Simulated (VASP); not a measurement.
# Bands of HfSi along high-symmetry lines, by element

HfSi in the orthorhombic space group Pnma; a = 6.980 Å, b = 3.822 Å and c = 5.292 Å. Calculated in VASP with the PBEsol functional (5 × 8 × 6 k-points). The size of the dots shows how much of each state lies on each element, as shares of the weight projected on atoms.

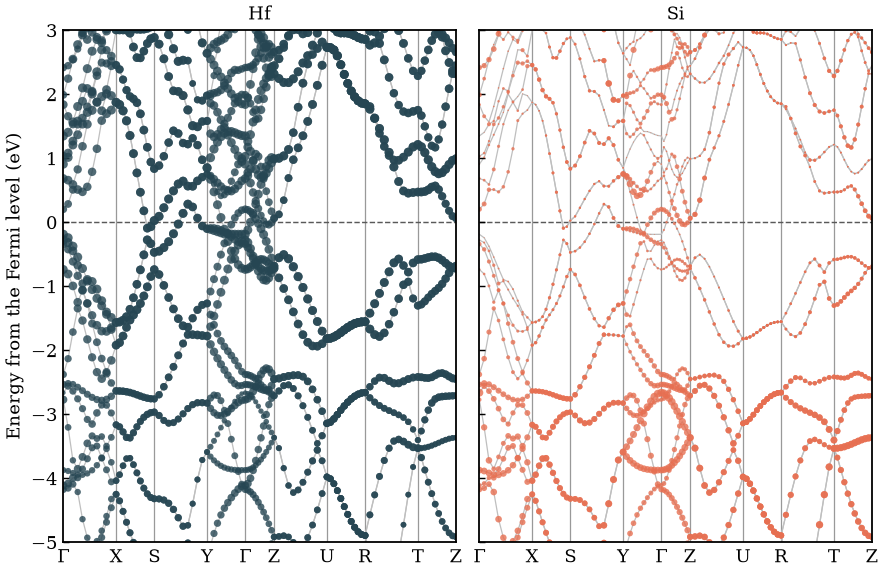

Within 0.3 eV of the Fermi level the states on these lines have 84 % of their weight on Hf and 16 % on Si. Spin–orbit coupling is left out; with Hf in the crystal it would split and shift some of these bands, gaps included.

Cost of the run (VASP, SCF and bands, PBEsol, HfSi, 8 atoms, k-mesh 5×8×6, cutoff 400 eV): 56 s of wall time on 8 MPI ranks of Intel Xeon Platinum 8488C (Sapphire Rapids), shared host.
